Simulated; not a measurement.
# Structure of Ag

Ag (space group Fm3̄m, No. 225), with a = 4.149 Å. This is the relaxed structure, by PBE.

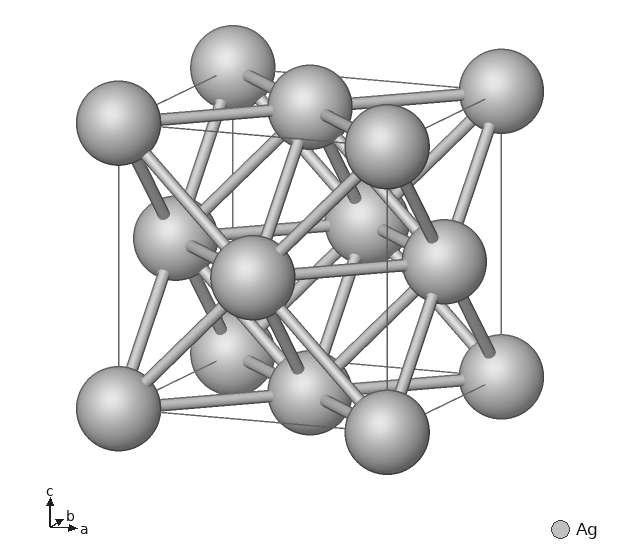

Thin lines mark the conventional cell.

Each Ag has twelve Ag neighbours, 2.93 Å away, at the corners of a regular cuboctahedron.

The conventional cell holds 4 formula units in 71.4 Å³, which makes a density of 10.03 g/cm³.

Cost of the run (cell relaxation, PBE, Ag, 1 atom, k-mesh 16×16×16, cutoff 420 eV): 7.1 s of wall time on 2 threads of Arm Neoverse V2, shared host.
